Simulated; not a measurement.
# Zn$_{16}$Se$_{8}$S$_{7}$ (charge +1): geometry relaxation (part 1 of 3)

The run: geometry relaxation of Zn$_{16}$Se$_{8}$S$_{7}$ (defect cell, 31 atoms in the cell, total charge +1). Method and program: DFT PBE, scalar-relativistic, plane waves, PAW, spin-polarised.

The structure derives from a Materials Project entry. It belongs to a series of runs on one base structure; here: S vacancy (site b), charge +1, atoms relaxed at the host's cell, started again with a moment of 3 μB.

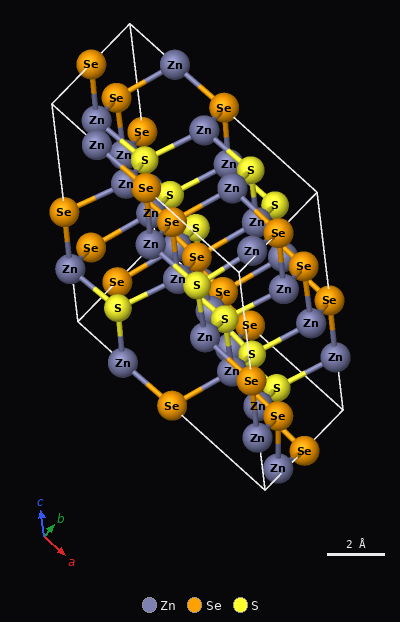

The input geometry (ball-and-stick view of the cell of the calculation, seen slightly off an axis).

Input:
```yaml
crystal:
  lattice:
    - [0.0, -7.9005679319, 5.5866698068]
    - [-7.9005679319, 0.0, -5.5866698068]
    - [7.9005679319, 0.0, -5.5866698068]
  atoms:
    - { symbol: Zn, position: [0.4954842843, 0.9913278611, 0.7413278611] }
    - { symbol: Zn, position: [-0.0307613633, 0.2381996846, 0.9881996846], spin: 0.75 }
    - { symbol: Zn, position: [0.5024433738, 0.2427286324, 0.4957578947] }
    - { symbol: Zn, position: [0.5024433738, 0.7457578947, 0.9927286324] }
    - { symbol: Zn, position: [-0.0024433738, 0.9902852586, 0.243314521] }
    - { symbol: Zn, position: [-0.0024433738, 0.493314521, 0.7402852586] }
    - { symbol: Zn, position: [0.5307613633, 0.518961048, 0.268961048], spin: 0.75 }
    - { symbol: Zn, position: [0.0045157157, 0.7458435767, 0.4958435767] }
    - { symbol: Zn, position: [0.25, -0.018961048, 0.0118003154], spin: 0.75 }
    - { symbol: Zn, position: [0.7530292623, 0.2572713676, 0.2597147414] }
    - { symbol: Zn, position: [0.25, 0.2618003154, 0.731038952], spin: 0.75 }
    - { symbol: Zn, position: [0.25, 0.7541564233, 0.2586721389] }
    - { symbol: Zn, position: [0.7469707377, 0.006685479, 0.5042421053] }
    - { symbol: Zn, position: [0.7530292623, 0.5097147414, 0.0072713676] }
    - { symbol: Zn, position: [0.25, 0.5086721389, 0.5041564233] }
    - { symbol: Zn, position: [0.7469707377, 0.7542421053, 0.756685479] }
    - { symbol: Se, position: [0.5024157651, 0.2517368811, 0.7538439607] }
    - { symbol: Se, position: [0.0021070796, 0.5006788839, -0.0017368811] }
    - { symbol: Se, position: [0.4978929204, 0.4961560393, 0.4985718043] }
    - { symbol: Se, position: [0.5024157651, 0.0038439607, 0.0017368811] }
    - { symbol: Se, position: [0.0021070796, 0.2482631189, 0.2506788839] }
    - { symbol: Se, position: [-0.0024157651, 0.7514281957, 0.7493211161] }
    - { symbol: Se, position: [0.4978929204, 0.7485718043, 0.2461560393] }
    - { symbol: Se, position: [-0.0024157651, -0.0006788839, 0.5014281957] }
    - { symbol: S, position: [0.7572238854, 0.5009848469, 0.2509848469] }
    - { symbol: S, position: [0.25, 0.5062390385, 0.7490151531] }
    - { symbol: S, position: [0.25, -0.0009848469, 0.2562390385] }
    - { symbol: S, position: [0.75, 0.25, 0.5] }
    - { symbol: S, position: [0.75, 0.75, 1.0] }
    - { symbol: S, position: [0.25, 0.75, 0.5] }
    - { symbol: S, position: [0.7427761146, -0.0062390385, 0.7437609615] }
  host:
    lattice:
      - [3.9502839659, 0.0, 0.0]
      - [0.0, 3.9502839659, 0.0]
      - [0.0, 0.0, 5.5866698068]
    atoms:
      - { symbol: Zn, position: [0.5, 0.0, 0.7630671528] }
      - { symbol: Zn, position: [0.0, 0.5, 0.2369328472] }
      - { symbol: Se, position: [0.0, 0.0, 0.5] }
      - { symbol: S, position: [0.5, 0.5, 0.0] }
total_charge: 1
basis:
  ecutwfc: 420
  xc_grid: 2
kpoints:
  mp_grid: { grid: [3, 3, 3], shift: [0.0, 0.0, 0.0] }
hamiltonian:
  xc: pbe
scf:
  occupations: { method: gaussian, width: 0.01 }
output:
  forces: true
  stress: false
  eigenvalues: true
  populations: true
  charged_corrections:
    defect_position: [0.25, 0.25, 1.0]
    epsilon: [[10.1236, 0.0, 0.0], [0.0, 10.1236, 0.0], [0.0, 0.0, 10.0898]]
  write_density: true
  write_potential: true
  elf: true
  volumetric_format: npy
magnetization:
  spin_polarized: true
relax:
  adjacent_minimum: "off"
  f_tol: 0.025
  max_steps: 45
```

Run on 4 threads of Arm Neoverse V2, 128 GiB of memory available, shared host.

Launched with:
```bash
dft run input.yaml --threads 4 --pin off --max-ram 8192MiB --backend cpu --events-out ev --progress --plain --runs-dir out
```

What the program printed:
```
Engine: dft, aarch64-unknown-linux-gnu
Pseudopotentials: kind: paw
Pseudopotential: Zn, paw, valence charge 12, recommended cutoff 420 eV (normal), Zn.paw
Pseudopotential: Se, paw, valence charge 16, recommended cutoff 420 eV (normal), Se.paw
Pseudopotential: S, paw, valence charge 6, recommended cutoff 420 eV (normal), S.paw
Functional definition: PBE
  parameter kappa = 0.804
  parameter beta = 0.06672455060314922
  exchange = pbe_x(kappa = kappa, mu = beta*pi^2/3)
  correlation = pbe_c(beta = beta)
Crystal: 31 atoms, lattice volume = 697.428 Å³
Basis set: ecut = 420 eV, 13571 PW (Γ), exchange–correlation on 144×144×144 points (8 copies of the dense FFT grid, shifted against one another)
Bands: 219, of which v1, the nominal top of the filled ones, is band 181 counted from 1 (180 counted from 0)
Symmetry: 8 space group operations
Space group: I-42m (ITA 121), of the structure as read, at distance tolerance 8.9e-5 Å
Magnetic group: BNS 121.327 (UNI 987), of the structure as read, at distance tolerance 8.9e-5 Å
k-points: 6 of 27 (time reversal used)
Non-local potential: Zn, projectors of the file, l = 0: 2, l = 1: 2, l = 2: 3, l = 3: 1
Non-local potential: Se, projectors of the file, l = 0: 2, l = 1: 2, l = 2: 3, l = 3: 1
Non-local potential: S, projectors of the file, l = 0: 2, l = 1: 2, l = 2: 2
PAW form: soft (Blöchl's): semilocal exchange-correlation on the pseudo side does not see the compensation charge
PAW one-centre angular grid: Zn, 590 points (default); XC on 64 Gauss nodes
PAW one-centre angular grid: Se, 590 points (default); XC on 64 Gauss nodes
PAW one-centre angular grid: S, 110 points (default); XC on 64 Gauss nodes
Initial density: superposition of atomic densities (chi_scale 0.1, normalization cell, long waves kept (reshape's long-wave potential 0.07 eV rms))
Starting moments: Σ|m| = 3 μB on 4 of 31 sites
Initial wavefunctions: pseudopotential atomic-orbital guess
Functional: x = pbe(κ = 0.804, μ = 0.2195149727645171), c = pbe(β = 0.06672455060314922)
SCF iter   1: F=—  HF=-103203.466306 eV  |F-HF|=—  |Δ(HF+E_count)|=         —  Δρ=4.62e-2 (↑2.93e-2 ↓4.62e-2)  dr2=1.55e1  dr2_m=4.23e0  M=0.601 μB ∫|m|=0.627 μB  β_m=0.30  ethr=3.10e-3  ⟨swp⟩=5.8  Hψ=10496  notcnv=0  defer=128
preconditioner: auto → Resta (q_TF=auto, 2.445 Å⁻¹)  ε∞=5.2  [insulator: Δε(μ)=0.019 eV  Ē_g=11.568 eV  σ=0.010 eV  W_gap=0.79  n_scr=176 (ndim 8)  ℏωp=23.6 eV  f_vac=0.052  D(μ)=13.82/eV (n_scr^D=78)  ε∞_Penn≈5.2]
spin=Collinear: Resta preconditioning applied to the charge; magnetization (m = ρ↑ − ρ↓) channel mixes plain (no charge-response kernel on spin).
SCF iter   2: F=—  HF=-103200.065729 eV  |F-HF|=—  |Δ(HF+E_count)|=    3.40e0  Δρ=2.77e-2 (↑1.90e-2 ↓2.77e-2)  dr2=4.89e0  dr2_m=2.10e0  M=0.875 μB ∫|m|=0.887 μB  β_m=0.30  ethr=3.10e-3  ⟨swp⟩=2.0  Hψ=4583  notcnv=0  defer=401
SCF iter   3: F=—  HF=-103198.710703 eV  |F-HF|=—  |Δ(HF+E_count)|=    1.36e0  Δρ=1.41e-2 (↑1.35e-2 ↓1.41e-2)  dr2=5.77e-1  dr2_m=1.06e0  M=0.926 μB ∫|m|=0.940 μB  β_m=0.30  ethr=1.35e-3  ⟨swp⟩=2.1  Hψ=3924  notcnv=0  defer=401
SCF iter   4: F=—  HF=-103198.657526 eV  |F-HF|=—  |Δ(HF+E_count)|=   5.32e-2  Δρ=9.74e-3 (↑9.74e-3 ↓8.95e-3)  dr2=8.69e-2  dr2_m=5.40e-1  M=0.926 μB ∫|m|=0.938 μB  β_m=0.30  ethr=1.60e-4  ⟨swp⟩=2.3  Hψ=4480  notcnv=0  defer=399
SCF iter   5: F=—  HF=-103198.707495 eV  |F-HF|=—  |Δ(HF+E_count)|=   5.00e-2  Δρ=7.45e-3 (↑7.45e-3 ↓6.02e-3)  dr2=4.59e-2  dr2_m=2.75e-1  M=0.926 μB ∫|m|=0.939 μB  β_m=0.30  ethr=2.41e-5  ⟨swp⟩=2.2  Hψ=3960  notcnv=0  defer=399
SCF iter   6: F=—  HF=-103198.723544 eV  |F-HF|=—  |Δ(HF+E_count)|=   1.60e-2  Δρ=5.03e-3 (↑5.03e-3 ↓4.46e-3)  dr2=1.08e-2  dr2_m=1.41e-1  M=0.926 μB ∫|m|=0.940 μB  β_m=0.30  ethr=1.27e-5  ⟨swp⟩=2.5  Hψ=2761  notcnv=0  defer=399
SCF iter   7: F=—  HF=-103198.731569 eV  |F-HF|=—  |Δ(HF+E_count)|=   8.02e-3  Δρ=3.44e-3 (↑3.29e-3 ↓3.44e-3)  dr2=8.58e-4  dr2_m=7.19e-2  M=0.926 μB ∫|m|=0.941 μB  β_m=0.30  ethr=3.00e-6  ⟨swp⟩=2.1  Hψ=4558  notcnv=0  defer=399
Mixer restart at iter 7: flushing history
spin-set hold released at iteration 7 (site moments contracting): the magnetisation degrees of freedom join the quasi-Newton model from the next iteration; the mixer history was flushed
SCF iter   8: F=—  HF=-103198.737070 eV  |F-HF|=—  |Δ(HF+E_count)|=   5.50e-3  Δρ=2.52e-3 (↑2.30e-3 ↓2.52e-3)  dr2=1.02e-3  dr2_m=3.69e-2  M=0.926 μB ∫|m|=0.945 μB  β_m=0.65  ethr=2.38e-7  ⟨swp⟩=2.2  Hψ=4472  notcnv=0  defer=399
SCF iter   9: F=—  HF=-103198.744092 eV  |F-HF|=—  |Δ(HF+E_count)|=   7.02e-3  Δρ=2.38e-4 (↑2.38e-4 ↓2.05e-4)  dr2=8.15e-4  dr2_m=7.36e-6  M=0.926 μB ∫|m|=0.965 μB  β_m=0.53  ethr=2.38e-7  ⟨swp⟩=2.8  Hψ=4087  notcnv=0  defer=399
SCF iter  10: F=—  HF=-103198.743446 eV  |F-HF|=—  |Δ(HF+E_count)|=   6.46e-4  Δρ=5.16e-5 (↑5.16e-5 ↓4.57e-5)  dr2=1.26e-4  dr2_m=2.08e-6  M=0.926 μB ∫|m|=0.965 μB  β_m=0.68  ethr=2.26e-7  ⟨swp⟩=2.0  Hψ=4217  notcnv=0  defer=399
SCF iter  11: F=—  HF=-103198.743448 eV  |F-HF|=—  |Δ(HF+E_count)|=   1.68e-6  Δρ=2.49e-5 (↑2.49e-5 ↓2.39e-5)  dr2=4.26e-5  dr2_m=2.99e-7  M=0.926 μB ∫|m|=0.966 μB  β_m=0.84  ethr=3.48e-8  ⟨swp⟩=2.2  Hψ=3721  notcnv=0  defer=399
SCF iter  12: F=-103198.743448 eV  HF=-103198.743451 eV  |F-HF|=2.88e-6  |Δ(HF+E_count)|=   3.19e-6  Δρ=7.62e-6 (↑7.25e-6 ↓7.62e-6)  dr2=3.85e-6  dr2_m=6.60e-9  M=0.926 μB ∫|m|=0.967 μB  ethr=4.33e-9  ⟨swp⟩=16.9  Hψ=28594  notcnv=0
SCF 1 converged in 12 iterations: F = -103198.743448 eV  dr2 = 3.85e-6
  greatest PAW one-centre occupation: 1.000 electrons in one spin orbital (limit 2), on the Se atom at site 20 (counted from 0), in its partial waves of l = 2
relax step   1: F+E_penalty+E_count = -103198.74344847 eV  Δ(F+E_penalty+E_count) = +0.000e0 eV  max|allowed force component| = 1.651e-3 eV/Å  Δτ_max = 0.0000 Å  (12 SCF iters, dr2 threshold 1.56e-5 eV, accepted)
Initial density: handed on by an earlier stage of this run
Starting moments: Σ|m| = 3 μB on 4 of 31 sites; this step starts from the density that it was given
Initial wavefunctions: those handed on with the density
iter 1 solved again at ethr=1.07e-9 eV; its pass at ethr=3.10e-3 eV (dr2=3.85e-6 eV) is discarded
SCF iter   1: F=—  HF=-103198.743451 eV  |F-HF|=—  |Δ(HF+E_count)|=         —  Δρ=7.62e-6 (↑7.24e-6 ↓7.62e-6)  dr2=3.85e-6  dr2_m=6.60e-9  M=0.926 μB ∫|m|=0.967 μB  β_m=0.30  ethr=1.07e-9  ⟨swp⟩=1.0  Hψ=6144  notcnv=0
preconditioner: auto → Resta (q_TF=auto, 2.445 Å⁻¹)  ε∞=5.9  [insulator: Δε(μ)=0.302 eV  Ē_g=10.613 eV  σ=0.010 eV  W_gap=0.51  n_scr=176 (ndim 8)  ℏωp=23.6 eV  f_vac=0.102  D(μ)=4.59/eV (n_scr^D=12)  ε∞_Penn≈5.9]
spin=Collinear: Resta preconditioning applied to the charge; magnetization (m = ρ↑ − ρ↓) channel mixes plain (no charge-response kernel on spin).
SCF iter   2: F=—  HF=-103198.743451 eV  |F-HF|=—  |Δ(HF+E_count)|=   8.49e-7  Δρ=5.88e-6 (↑5.60e-6 ↓5.88e-6)  dr2=2.48e-6  dr2_m=4.08e-9  M=0.926 μB ∫|m|=0.967 μB  β_m=0.50  ethr=1.07e-9  ⟨swp⟩=2.0  Hψ=4061  notcnv=0
SCF iter   3: F=—  HF=-103198.743450 eV  |F-HF|=—  |Δ(HF+E_count)|=   3.93e-8  Δρ=3.30e-6 (↑3.23e-6 ↓3.30e-6)  dr2=8.93e-7  dr2_m=1.02e-9  M=0.926 μB ∫|m|=0.967 μB  β_m=0.75  ethr=6.87e-10  ⟨swp⟩=2.0  Hψ=4394  notcnv=0
SCF iter   4: F=-103198.743450 eV  HF=-103198.743451 eV  |F-HF|=1.19e-7  |Δ(HF+E_count)|=   1.20e-7  Δρ=1.89e-6 (↑1.89e-6 ↓1.86e-6)  dr2=6.36e-8  dr2_m=4.60e-11  M=0.926 μB ∫|m|=0.967 μB  ethr=2.77e-11  ⟨swp⟩=7.0  Hψ=16937  notcnv=0
SCF 2 converged in 4 iterations: F = -103198.743450 eV  dr2 = 6.36e-8
  greatest PAW one-centre occupation: 1.000 electrons in one spin orbital (limit 2), on the Se atom at site 19 (counted from 0), in its partial waves of l = 2
relax step   2: F+E_penalty+E_count = -103198.74345046 eV  Δ(F+E_penalty+E_count) = -1.993e-6 eV  max|allowed force component| = 1.665e-3 eV/Å  Δτ_max = 0.0000 Å  (4 SCF iters, accepted)
```

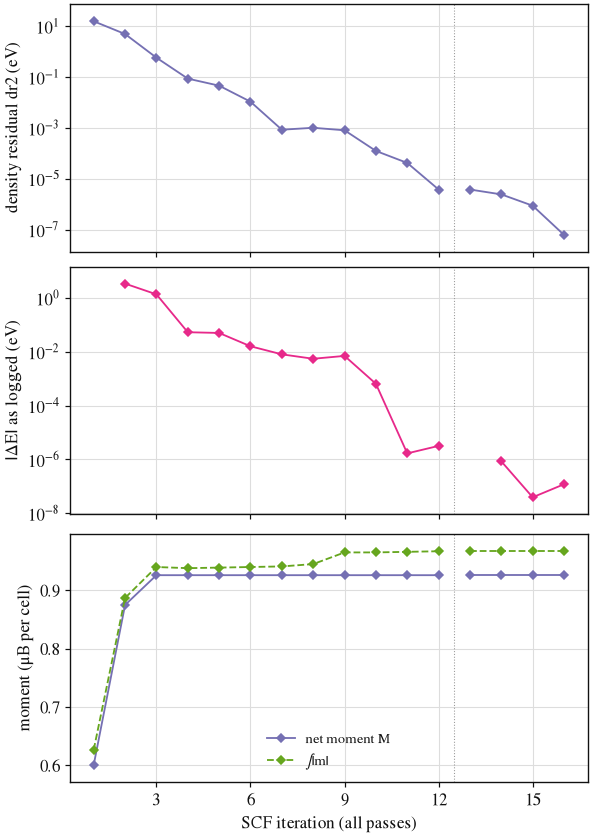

Convergence of the self-consistent field: density residual dr2, size of the energy change and magnetic moment against the SCF iteration. The dotted lines part the SCF passes of the relaxation: geometry steps, rejected trials and re-solves on a re-selected basis. The passes take 12 and 4 iterations. The net moment goes from 0.6 to 0.9 μB per cell.

```
SCF converged after 4 iterations
Magnetization: 0.9259 μB (180.9630 up, 180.0370 down)
Absolute magnetization: 0.9660 μB (∫|ρ↑−ρ↓|, with the PAW one-centre terms)
Spin contamination: 0.0026 ħ² per cell (⟨S²⟩ above its minimum at these occupations)
Per-site moments (μB) at R_I (Å): [(0.0022581945180165765, 0.9689050368294126), (0.020026650842483295, 0.9541513795703873), (0.0026296808676452587, 0.97308319489455), (0.0026296808676452253, 0.9730831948945495), (0.0026296808676453784, 0.9730831948945494), (0.0026296808676452557, 0.9730831948945503), (0.020026650842483368, 0.9541513795703871), (0.002258194518016359, 0.9689050368294124), (0.020026650842483423, 0.9541513795703873), (0.002629680867645304, 0.9730831948945498), (0.02002665084248342, 0.9541513795703871), (0.002258194518016491, 0.9689050368294119), (0.0026296808676453056, 0.9730831948945494), (0.00262968086764553, 0.9730831948945492), (0.002258194518016451, 0.9689050368294124), (0.002629680867645484, 0.9730831948945484), (0.009261862299226827, 0.996616325451671), (0.009261862299226925, 0.9966163254516708), (0.009261862299227045, 0.9966163254516708), (0.00926186229922703, 0.9966163254516707), (0.009261862299226776, 0.9966163254516713), (0.009261862299226846, 0.9966163254516702), (0.009261862299226894, 0.9966163254516702), (0.009261862299227113, 0.9966163254516708), (0.009765195063382312, 0.9541513795703871), (0.009765195063382227, 0.9541513795703871), (0.009765195063382361, 0.9541513795703873), (0.008511528456414043, 0.9730831948945494), (0.008511528456414057, 0.9730831948945484), (0.007322256825875973, 0.9689050368294119), (0.009765195063382366, 0.9541513795703873)]
Free energy (F): -103198.743450 eV
Harris-Foulkes:  -103198.743451 eV  (|F-HF|=1.19e-7)
Internal energy: -103198.743221 eV  (E = F + TS)
E sigma→0 (E₀):  -103198.743336 eV
Entropy (-TS):   -0.000229 eV (-0.007 meV/atom)
Fermi energy:    7.211178 eV
--- Per-component energies (eV) ---
  E_band       = -3240.775607
  E_kinetic    = 3779.434548
  E_local      = -54321.759150  (includes V_loc(G=0)·N_el)
  E_nonlocal   = 5261.207914
  E_hartree    = 24447.664457
  E_xc         = -3693.939942
  E_vxc        = -2209.780481  (∫ρ·V_xc dr)
  E_paw        = -48745.683966  (= ΣΔE_a)
  E_vpaw       = -4645.178271  (= ΣTr[D̂ρ^β])
  E_aug_tail   = -0.010435  (compensation charges beyond the density's cutoff)
  E_ewald      = -29925.656647
  E_smearing   = -0.000229  (= −TS)
  E_closure    = -0.000000  (closes the sum)
  E_deformation_potential = 11.537640  (in the stress; not in F)
  Σ components = -103198.743450   (vs F -103198.743450, Δ=0.00e0)
```

Run time: the PBE relaxation behind this (31 atoms in its input) took 4.1 min on 4 threads of Arm Neoverse V2. The machine was shared, and the program was a development build.
